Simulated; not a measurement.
# Optical spectrum of CsSnI3, level by level

Settings are changed, step by step, from a base run on CsSnI3. The cell comes from an older database entry, whose edges can differ from later determinations, mostly by under a per cent.

Calculated with an electronic-structure code; DFT, PBE, plane-wave PAW, default files, scalar-relativistic, independent-particle optical response without local fields.

The database entry behind the starting cell lists a temperature of 500 K, so it need not match the best structure at ambient conditions.

## Step 1: The starting structure

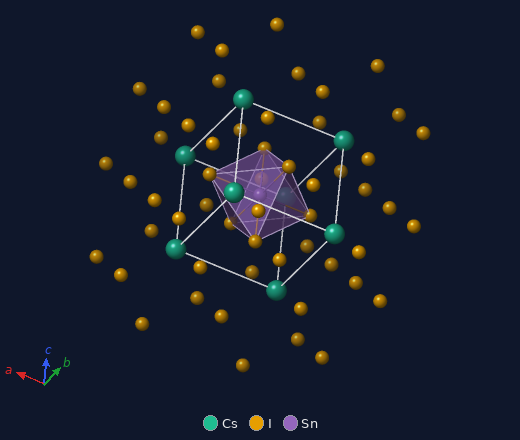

Start, viewed from a free direction; caesium teal, iodine orange, tin purple. Some periodic images of atoms are drawn too.

## Step 2: Spectrum

The spectrum is a sum over vertical transitions between filled and empty bands at the fixed density, so many empty bands are needed.

input.yaml reads:

```yaml
crystal:
  lattice:
    - [6.2057, 0.0, 0.0]
    - [0.0, 6.2057, 0.0]
    - [0.0, 0.0, 6.2057]
  atoms:
    - { symbol: Cs, position: [0.0, 0.0, 0.0] }
    - { symbol: I, position: [0.5, 0.5, 0.0] }
    - { symbol: I, position: [0.5, 0.0, 0.5] }
    - { symbol: I, position: [0.0, 0.5, 0.5] }
    - { symbol: Sn, position: [0.5, 0.5, 0.5] }
kpoints:
  mp_grid: { grid: [4, 4, 4] }
scf:
  occupations: { method: fixed }
hamiltonian:
  xc: pbe
  pseudopotentials: { kind: paw }
output:
  optics:
    e_range: [0, 22]
    de: 0.05
    sigma: 0.15
    nscf_kmesh: { grid: [6, 6, 6] }
    bands: { spectra_wanted_up_to: 22 }
```

Run with:

```
$ dft run input.yaml --threads 4 --pin off --max-ram 8192MiB --backend cpu --events-out ev --progress --plain --runs-dir out
```

Numbers of over 12 decimals in the logs are rounded to 6 here.

The log of the run:

```text
[...]
Crystal: 5 atoms, lattice volume = 238.986 Å³
Basis set: ecut = 420 eV, 4697 PW (Γ)
Bands: 45, of which v1, the nominal top of the filled ones, is band 37 counted from 1 (36 counted from 0)
[...]
Space group: Pm-3m (ITA 221), of the structure as read, at distance tolerance 6.2e-5 Å
k-points: 10 of 64
[...]
preconditioner: auto → Resta (q_TF=auto, 2.244 Å⁻¹)  ε∞=3.0  [insulator: Δε(μ)=0.313 eV  Ē_g=9.688 eV  n_scr=32 (ndim 8)  ℏωp=13.6 eV  f_vac=0.147  ε∞_Penn≈3.0]
[...]
SCF 1 converged in 9 iterations: F = -34238.399599 eV  dr2 = 3.86e-12
[...]
SCF converged after 9 iterations
Free energy (F): -34238.399599 eV
[...]
Fermi energy:    5.314252 eV
[...]
(head of the table of spectra)
# eps_inf(xx yy zz) = 10.036306 10.036306 10.036306
# eps_inf_bands = all
# eps_inf_summed_bands(xx yy zz) = 10.008170 10.008170 10.008170
# eps_inf_completed(xx yy zz) = 10.036306 10.036306 10.036306
# k_sum = mesh_cells
# eps2_relative_error = 0.0038
# eps_inf_relative_error = 0.0037
# f_sum_n_eff(xx yy zz) = 58.617840 58.617840 58.617840 of n_electrons = 74.000000
# f_sum_n_eff_momentum_only(xx yy zz) = 33.693132 33.693132 33.693132
# n_bands = 151
# n_bands_set_by = photon_energy
# valid_up_to_ev = 27.262526
# evaluated_top_ev = 75.300000
# all_electron_strengths = true
# band_completion = completed
# lanczos_steps = 6
# wanted_up_to_ev = 22.000000
# change_inside_cells = 0.0002 (estimated)
```

It took 25 s on 4 threads of AMD EPYC 9R45, shared host; peak memory 2.6 GiB.

Read-outs, printed or worked out from the files:

| Property | Result |
| --- | --- |
| electronic dielectric constant ε∞, mean over x, y and z (by symmetry where fewer were run) | 10.04 |
| absorption onset, first axis (α over 10⁴ cm⁻¹, or the direct gap if that lies higher) | 0.4510 eV |
| main peak of Im epsilon, first axis | 2.487 eV |
| centre of weight of the strongest loss peak in the window | 17.44 eV |
| photocurrent from vertical transitions in a film 500 nm thick on a perfect mirror (two passes), AM1.5G, no front reflection, all carriers collected | 65.93 mA/cm² |
| least direct gap on the mesh | 0.3067 eV |
| bands summed | 151 |
| spectra valid up to | 27.26 eV |
| program's estimate of the k-sum error in Im epsilon | 0.38 % |
| electrons in the f-sum | 58.62 |

The Im ε, any direction has structure finer than the step of the table below, so its rows give means over 2 eV, whole bins alone (the curve runs from 0 to 22 eV). Peaks (eV: height): 2.5: 8.37, 6.1: 5.81, 8.2: 4.32, 13.3: 2.30.

Im ε, any direction against photon energy; means over each step:

| photon energy (eV) | Im ε, any direction |
| --- | --- |
| 2 | 6.64 |
| 4 | 3.16 |
| 6 | 3.95 |
| 8 | 3.24 |
| 10 | 1.64 |
| 12 | 1.20 |
| 14 | 1.62 |
| 16 | 0.669 |
| 18 | 0.359 |
| 20 | 0.254 |

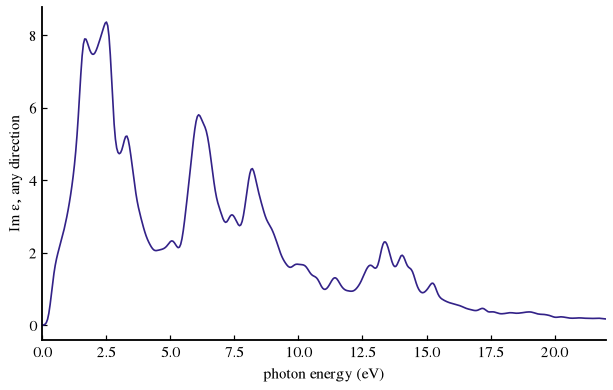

Im ε, any direction, plotted against photon energy.

## Step 3: Sum at the mesh points, 5×5×5

Without k·p interpolation the sum runs over the mesh points alone, as most programs do it; it is cheaper and noisier.

Edit input.yaml of step 2 so:

```diff
@@ -23,3 +23,4 @@
     sigma: 0.15
-    nscf_kmesh: { grid: [6, 6, 6] }
+    nscf_kmesh: { grid: [5, 5, 5] }
+    kdotp_interpolation: "off"
     bands: { spectra_wanted_up_to: 22 }
```

The log of the run:

```text
[...]
Crystal: 5 atoms, lattice volume = 238.986 Å³
Basis set: ecut = 420 eV, 4697 PW (Γ)
Bands: 45, of which v1, the nominal top of the filled ones, is band 37 counted from 1 (36 counted from 0)
[...]
k-points: 10 of 64
[...]
SCF 1 converged in 9 iterations: F = -34238.399599 eV  dr2 = 3.86e-12
[...]
SCF converged after 9 iterations
Free energy (F): -34238.399599 eV
[...]
Fermi energy:    5.314252 eV
[...]
(head of the table of spectra)
# eps_inf(xx yy zz) = 6.050318 6.050318 6.050318
# eps_inf_bands = all
# eps_inf_summed_bands(xx yy zz) = 6.020453 6.020453 6.020453
# eps_inf_completed(xx yy zz) = 6.050318 6.050318 6.050318
# k_sum = mesh_points (output.optics.kdotp_interpolation: off)
# eps_inf_relative_error = 0.8125
# f_sum_n_eff(xx yy zz) = 56.475336 56.475336 56.475336 of n_electrons = 74.000000
# f_sum_n_eff_momentum_only(xx yy zz) = 32.651665 32.651665 32.651665
# n_bands = 148
# n_bands_set_by = photon_energy
# valid_up_to_ev = 28.108092
# evaluated_top_ev = 74.900000
# all_electron_strengths = true
# band_completion = completed
# lanczos_steps = 6
# wanted_up_to_ev = 22.000000
```

Run time: 5.2 s. Hardware: 4 threads; peak memory 0.94 GiB.

This step gave:

* electronic dielectric constant ε∞, mean over x, y and z (by symmetry where fewer were run): 6.050
* centre of weight of the strongest loss peak in the window: 17.17 eV
* least direct gap on the mesh: 1.744 eV
* bands summed: 148
* spectra valid up to: 28.11 eV
* electrons in the f-sum: 56.48

The sum runs over mesh points 0.20 Å⁻¹ apart with no interpolation, so peaks are partly noise of the mesh and static values carry its error.

The Im ε has structure finer than the step of the table below, so its rows give means over 2 eV, whole bins alone (the curve runs from 0 to 22 eV). Peaks (eV: height): base run 2.5: 8.37, 6.1: 5.81, 8.2: 4.32, 13.3: 2.30; sum at the mesh points, 5×5×5 1.8: 2.87, 2.4: 9.34, 3.0: 13.8, 3.7: 5.28, 5.2: 4.24, 6.2: 6.05, 8.2: 5.07.

The runs together. The Im ε by photon energy; means over each step:

| photon energy (eV) | base run | sum at the mesh points, 5×5×5 |
| --- | --- | --- |
| 2 | 6.64 | 3.13 |
| 4 | 3.16 | 3.69 |
| 6 | 3.95 | 4.02 |
| 8 | 3.24 | 3.27 |
| 10 | 1.64 | 1.67 |
| 12 | 1.20 | 1.21 |
| 14 | 1.62 | 1.60 |
| 16 | 0.669 | 0.683 |
| 18 | 0.359 | 0.350 |
| 20 | 0.254 | 0.250 |

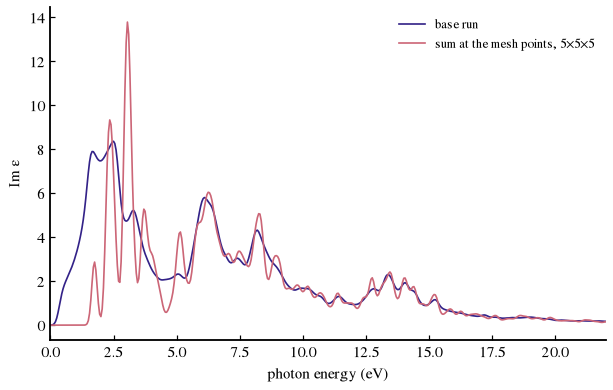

Im ε against photon energy.

ε∞ goes from 10.0 to 6.05, the least direct gap goes from 0.307 to 1.74 eV and the centre of weight of the strongest loss peak goes from 17.4 to 17.2 eV, in 21 % of the base run's time.

## Step 4: Norm-conserving files

Against step 2, at the same geometry, the potentials and the cutoff change.

Another family of potentials for the same physics.

This step: DFT, PBE, plane waves, norm-conserving files, scalar-relativistic, independent-particle optical response without local fields.

Edit input.yaml of step 3 so:

```diff
@@ -17,3 +17,3 @@
   xc: pbe
-  pseudopotentials: { kind: paw }
+  pseudopotentials: { kind: nc }
 output:
@@ -23,4 +23,3 @@
     sigma: 0.15
-    nscf_kmesh: { grid: [5, 5, 5] }
-    kdotp_interpolation: "off"
+    nscf_kmesh: { grid: [6, 6, 6] }
     bands: { spectra_wanted_up_to: 22 }
```

The cutoff isn't typed and follows the default for these files.

The log of the run:

```text
[...]
Crystal: 5 atoms, lattice volume = 238.986 Å³
Basis set: ecut = 979.609905 eV, 16663 PW (Γ)
Bands: 27, of which v1, the nominal top of the filled ones, is band 22 counted from 1 (21 counted from 0)
[...]
k-points: 10 of 64
[...]
SCF 1 converged in 8 iterations: F = -3904.145119 eV  dr2 = 1.18e-8
[...]
SCF converged after 8 iterations
Free energy (F): -3904.145119 eV
[...]
Fermi energy:    4.331515 eV
[...]
(head of the table of spectra)
# eps_inf(xx yy zz) = 10.029913 10.029913 10.029913
# eps_inf_bands = all
# eps_inf_summed_bands(xx yy zz) = 10.014182 10.014182 10.014182
# eps_inf_completed(xx yy zz) = 10.029913 10.029913 10.029913
# k_sum = mesh_cells
# eps2_relative_error = 0.0039
# eps_inf_relative_error = 0.0037
# f_sum_n_eff(xx yy zz) = 42.017797 42.017797 42.017797 of n_electrons = 44.000000
# f_sum_n_eff_momentum_only(xx yy zz) = 36.380116 36.380116 36.380116
# n_bands = 137
# n_bands_set_by = photon_energy
# valid_up_to_ev = 28.018023
# evaluated_top_ev = 52.400000
# band_completion = completed
# lanczos_steps = 9
# wanted_up_to_ev = 22.000000
# change_inside_cells = 0.0001 (estimated)
```

Run time: 42 s. Hardware: 4 threads; peak memory 3.1 GiB.

Read-outs, printed or worked out from the files:

- electronic dielectric constant ε∞, mean over x, y and z (by symmetry where fewer were run): 10.03
- absorption onset, first axis (α over 10⁴ cm⁻¹, or the direct gap if that lies higher): 0.4516 eV
- main peak of Im epsilon, first axis: 2.489 eV
- centre of weight of the strongest loss peak in the window: 17.84 eV
- photocurrent from vertical transitions in a film 500 nm thick on a perfect mirror (two passes), AM1.5G, no front reflection, all carriers collected: 65.92 mA/cm²
- least direct gap on the mesh: 0.3075 eV
- bands summed: 137
- spectra valid up to: 28.02 eV
- program's estimate of the k-sum error in Im epsilon: 0.39 %
- electrons in the f-sum: 42.02

The Im ε has structure finer than the step of the table below, so its rows give means over 1 eV, whole bins alone (the curve runs from 0 to 22 eV). Peaks (eV: height): base run 2.5: 8.37, 6.1: 5.81, 8.2: 4.32, 13.3: 2.30; norm-conserving files 2.5: 8.37, 6.1: 5.85, 8.2: 4.38, 13.4: 2.36.

The runs together. The Im ε by photon energy; means over each step:

| photon energy (eV) | base run | norm-conserving files |
| --- | --- | --- |
| 1 | 3.52 | 3.51 |
| 2 | 7.77 | 7.76 |
| 3 | 5.65 | 5.66 |
| 4 | 2.78 | 2.80 |
| 5 | 2.21 | 2.22 |
| 6 | 4.85 | 4.88 |
| 7 | 3.39 | 3.43 |
| 8 | 3.51 | 3.56 |
| 9 | 2.54 | 2.59 |
| 10 | 1.62 | 1.66 |
| 11 | 1.19 | 1.22 |
| 12 | 1.05 | 1.07 |
| 13 | 1.78 | 1.81 |
| 14 | 1.73 | 1.79 |
| 15 | 1.03 | 1.07 |
| 16 | 0.608 | 0.640 |
| 17 | 0.423 | 0.448 |
| 18 | 0.337 | 0.356 |
| 19 | 0.338 | 0.357 |
| 20 | 0.245 | 0.259 |
| 21 | 0.193 | 0.206 |

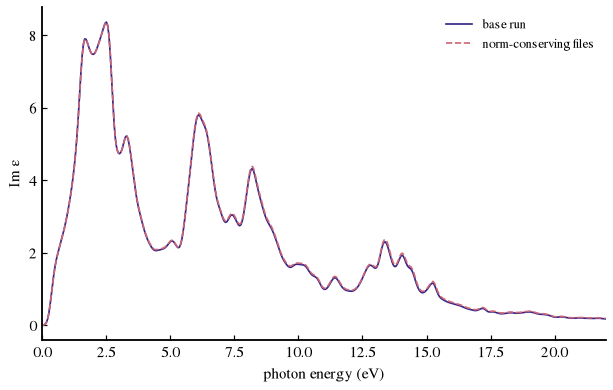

Im ε against photon energy.

ε∞ stays at 10.0, the least direct gap stays at 0.307 eV, the onset hardly moves (0.4510 to 0.4516 eV) and the main peak stays at 2.49 eV, at 1.7 times the base run's time.

## Step 5: All-electron LAPW

The same functional with all electrons and no frozen core.

This step: DFT, PBE, all-electron LAPW, scalar-relativistic, independent-particle optical response without local fields.

Edit input.yaml of step 4 so:

```diff
@@ -17,3 +17,3 @@
   xc: pbe
-  pseudopotentials: { kind: nc }
+  pseudopotentials: { kind: all_electron, lapw: {} }
 output:
```

The log of the run:

```text
[...]
Crystal: 5 atoms, lattice volume = 238.986 Å³
Basis set: ecut = 222.933115 eV, 1839 PW (Γ), exchange–correlation at level 2
Bands: 75, of which v1, the nominal top of the filled ones, is band 62 counted from 1 (61 counted from 0)
[...]
k-points: 10 of 64
[...]
SCF 1 converged in 12 iterations: F = -960905.340137 eV  dr2 = 6.47e-12
[...]
SCF converged after 12 iterations
Free energy (F): -960905.340137 eV
[...]
Fermi energy:    6.986045 eV
[...]
(head of the table of spectra)
# eps_inf(xx yy zz) = 34.126110 34.126110 34.126110
# eps_inf_bands = summed_not_served
# eps_inf_summed_bands(xx yy zz) = 34.126110 34.126110 34.126110
# eps_inf_error_estimate = unknown
# f_sum_n_eff(xx yy zz) = 71.110270 71.110270 71.110270 of n_electrons = 124.000000
# n_bands = 181
# n_bands_set_by = photon_energy
# valid_up_to_ev = 28.972528
# evaluated_top_ev = 246.500000
```

Run time: 25 s. Hardware: 4 threads; peak memory 1.6 GiB.

This step gave:

| Property | Result |
| --- | --- |
| electronic dielectric constant ε∞, mean over x, y and z (by symmetry where fewer were run) | 34.13 |
| centre of weight of the strongest loss peak in the window | 17.57 eV |
| least direct gap on the mesh | 0.3045 eV |
| bands summed | 181 |
| spectra valid up to | 28.97 eV |
| electrons in the f-sum | 71.11 |

The sum runs over mesh points 0.17 Å⁻¹ apart with no interpolation, so peaks are partly noise of the mesh and static values carry its error.

The Im ε has structure finer than the step of the table below, so its rows give means over 1 eV, whole bins alone (the curve runs from 0 to 22 eV). Peaks (eV: height): base run 2.5: 8.37, 6.1: 5.81, 8.2: 4.32, 13.3: 2.30; all-electron LAPW 0.3: 33.2, 1.0: 15.4, 1.5: 15.6, 2.0: 17.3, 2.5: 10.5, 6.1: 6.25.

The runs together. Im ε against photon energy; means over each step:

| photon energy (eV) | base run | all-electron LAPW |
| --- | --- | --- |
| 1 | 3.52 | 7.31 |
| 2 | 7.77 | 10.1 |
| 3 | 5.65 | 4.42 |
| 4 | 2.78 | 3.04 |
| 5 | 2.21 | 2.33 |
| 6 | 4.85 | 4.72 |
| 7 | 3.39 | 3.32 |
| 8 | 3.51 | 3.58 |
| 9 | 2.54 | 2.56 |
| 10 | 1.62 | 1.61 |
| 11 | 1.19 | 1.20 |
| 12 | 1.05 | 1.05 |
| 13 | 1.78 | 1.79 |
| 14 | 1.73 | 1.70 |
| 15 | 1.03 | 1.04 |
| 16 | 0.608 | 0.618 |
| 17 | 0.423 | 0.419 |
| 18 | 0.337 | 0.347 |
| 19 | 0.338 | 0.323 |
| 20 | 0.245 | 0.242 |
| 21 | 0.193 | 0.202 |

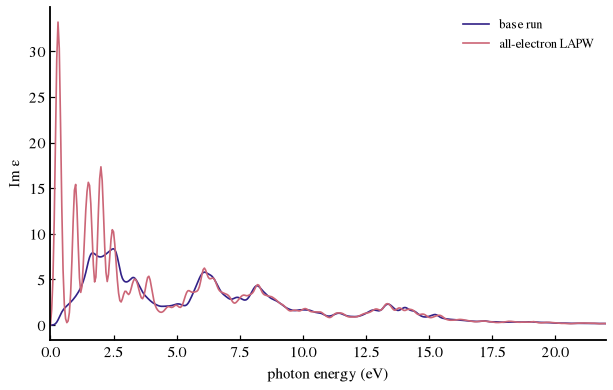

Im ε, plotted against photon energy.

ε∞ goes from 10.0 to 34.1, the least direct gap goes from 0.307 to 0.304 eV and the centre of weight of the strongest loss peak goes from 17.4 to 17.6 eV, at about the same cost. This run lacks the estimate for the higher bands; the summed bands alone gave 10.0 in the other. Part of this change is the error of a sum at mesh points without interpolation, not the method.

## Step 6: The ladder

Times are for 4 threads of AMD EPYC 9R45, shared host. The runs compared:

| no. | run | electronic dielectric constant ε∞, mean over x, y and z (by symmetry where fewer were run) | least direct gap on the mesh (eV) | centre of weight of the strongest loss peak in the window (eV) | time | memory (GiB) |
| --- | --- | --- | --- | --- | --- | --- |
| 1 | spectrum | 10.04 | 0.3067 | 17.44 | 25 s | 2.6 |
| 2 | sum at the mesh points, 5×5×5 (k not converged) | 6.050 | 1.744 | 17.17 | 5.2 s | 0.94 |
| 3 | norm-conserving files | 10.03 | 0.3075 | 17.84 | 42 s | 3.1 |
| 4 | all-electron LAPW (k not converged) | 34.13 | 0.3045 | 17.57 | 25 s | 1.6 |

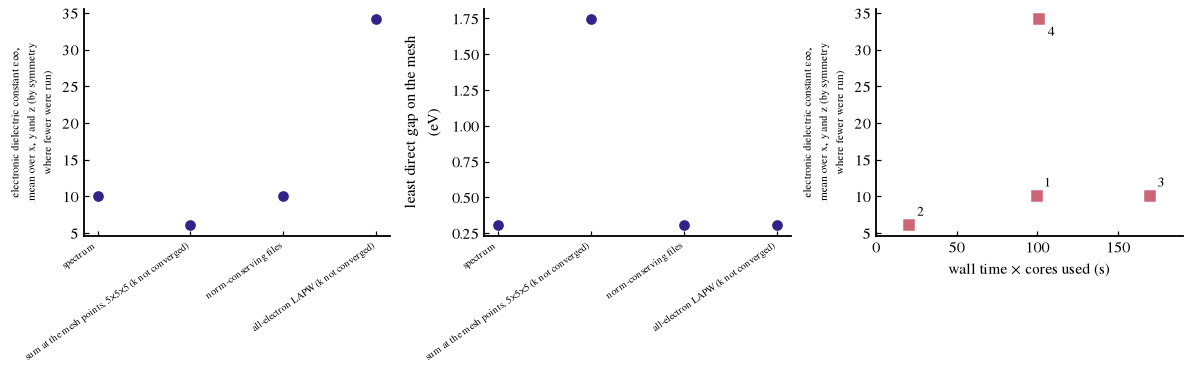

The series as plots; the last panel sets the first result against cost, with the runs numbered as in the table.

## Step 7: Results

```yaml
electronic_dielectric_constant_eps_infinity_mean_over_x_y_and_z_by_symmetry_where_fewer_were_run_independent_particles: 10.0
absorption_onset_first_axis_alpha_over_1e4_cm_minus1_or_the_direct_gap_if_that_lies_higher: 0.451 eV
main_peak_of_im_epsilon_first_axis: 2.49 eV
centre_of_weight_of_the_strongest_loss_peak_in_the_window_first_axis: 17.4 eV
photocurrent_from_vertical_transitions_in_a_film_500_nm_thick_on_a_perfect_mirror_two_passes_am1p5g_no_front_reflection_all_carriers_collected: 65.9 mA/cm²
```

**Reading.** ε∞ moves most in “all-electron LAPW” (+241 %, partly through the sum over k) and “sum at the mesh points, 5×5×5” (-40 %). It changes by under 1 % in “norm-conserving files”. The absorption coefficient passes 10⁴ cm⁻¹ at 0.45 eV, in the infrared, so it absorbs across the visible. Across the runs of step 6 the electronic dielectric constant ε∞, mean over x, y and z (by symmetry where fewer were run) runs from 6.05 (sum at the mesh points, 5×5×5 (k not converged)) to 34.1 (all-electron LAPW (k not converged)), while the wall time spans a factor of 8.2. Excitons and phonon-assisted transitions are missing, and so are local fields; PBE gaps are as a rule too small, which pulls the onset down and ε∞ up. In the base run ε includes the program's bounded estimate of what the bands above those summed add. Spin-orbit coupling is left out although heavy atoms are present.

[Logs are printed without paths, hosts, clocks, repeated set-up lines and the standing remarks that a program may print on its own settings, such as how far it seeks lower states.]

[Hosts, paths, dates, database ids (printed as entryN), source tags and the programs' standing remarks are cut or masked in the printed files.]
